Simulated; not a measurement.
# Band structure of ZrSe₂

ZrSe₂ in the trigonal space group P3̄m1, with a = 3.798 Å and c = 6.192 Å. The plot shows bands computed with PBE (a plane-wave cutoff of 420 eV and 12 × 12 × 6 k-points). Dots are the computed points. Zero is the top of the valence band.

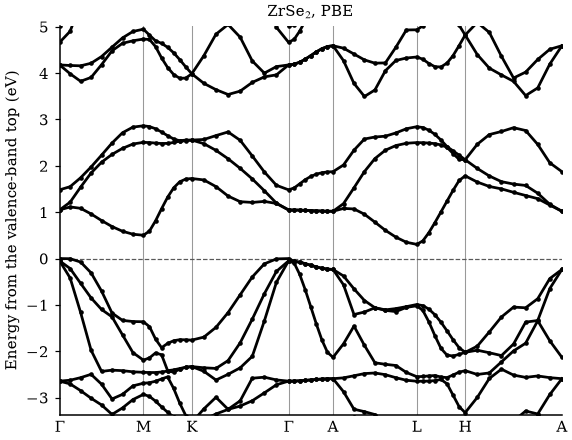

## Exercises

1. Where on the path is the highest filled state?
2. Where does the lowest empty state lie?
3. Is the gap on this path direct, and how large is it?

## Answers

1. At Γ.
2. At L.
3. Indirect, 0.31 eV; the smallest vertical gap is 1.05 eV.

PBE as a rule gives too small a gap, so the measured one is probably larger. Spin–orbit coupling isn't included.

Run times and hardware (PBE, ZrSe2, 3 atoms, k-mesh 12×12×6, cutoff 420 eV), all on 4 threads of Arm Neoverse V1, shared host:

| run | dense mesh | wall time |
| --- | --- | --- |
| SCF | – | 4.7 s |
| SCF, dense-mesh levels and bands, from a saved state | 12×12×6 | 5.6 s |
